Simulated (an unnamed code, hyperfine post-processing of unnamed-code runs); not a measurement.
# LiMnPO4: isotropic lines and sites in a paramagnetic 7Li spectrum

Calculated values: DFT, r2SCAN, plane-wave PAW, default files (PAW set soft_2), collinear spin, scalar-relativistic (unnamed code), contact and point-dipole shifts scaled to 298 K with Θ = 0 K (a pure Curie law); spin-only moments, above the ordering temperature.

```xyz
14
Lattice="9.8703 0.0000 0.0000 0.0000 4.9351 0.0000 -2.4676 -2.4676 3.7745" Properties=species:S:1:pos:R:3 pbc="T T T"
Mn    0.0000    0.0000    0.0000
Mn    4.9351    0.0000    0.0000
P     2.4676    0.0000    1.8872
P     7.4027    0.0000    1.8872
O     3.3570    4.0327    0.9976
O     8.2921    4.0327    0.9976
O     1.5652   -0.8894    2.7769
O     6.5003   -0.8894    2.7769
O     1.5782    0.9024    0.9976
O     6.5133    0.9024    0.9976
O    -1.5652    0.8894    2.7769
O     3.3700    0.8894    2.7769
Li    2.4676    2.4676    0.0000
Li    7.4027    2.4676    0.0000
```

7Li MAS at 9.4 T (155.6 MHz), 30 kHz, 298 K; contact and dipolar shift alone, no orbital or quadrupolar part; lines under 1.5 % of the strongest are left out. NMR lines, with heights relative to the strongest:

| position (ppm) | intensity |
| --- | --- |
| -220.9 | 4.6 |
| -28.1 | 26 |
| 164.8 | 34 |
| 357.6 | 100 |
| 550.5 | 80 |
| 743.3 | 10 |

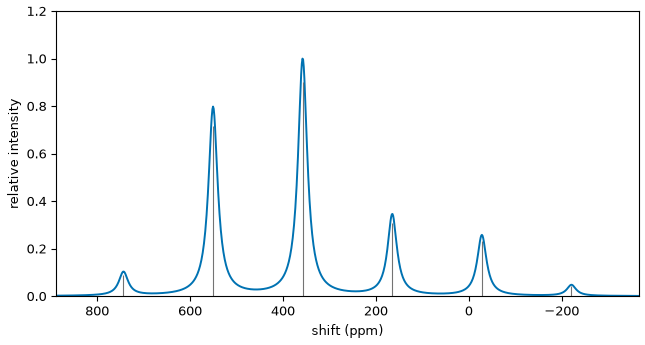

The NMR spectrum, broadened with Lorentzians of width 24 ppm; bars mark the lines.

**Question.** Which lines are isotropic ones rather than spinning sidebands, and which Li atoms give them?

Sidebands are spaced by 193 ppm (the spinning rate over the resonance of 155.6 MHz). An isotropic line need not be the tallest: it is the area-weighted centre of its own family of sidebands, and the one that stays put when the rate is changed. Isotropic shifts: 358 ppm for atom 13 and the 1 atom equivalent to it (4 Mn through links of 115° (4)), reduced anisotropy -492 ppm.

Measured cost: 1.8 min on 4 threads of Arm Neoverse V2, shared host (unnamed code, SCF and fields at the nuclei, r2SCAN, spin-polarised, LiMnPO4, 14 atoms, k-mesh 3×5×6, cutoff 500 eV).

[Logs are printed without paths, hosts, clocks, repeated set-up lines and the standing remarks that a program may print on its own settings, such as how far it seeks lower states.]

[Hosts, paths, dates, database ids (printed as entryN), source tags and the programs' standing remarks are cut or masked in the printed files.]
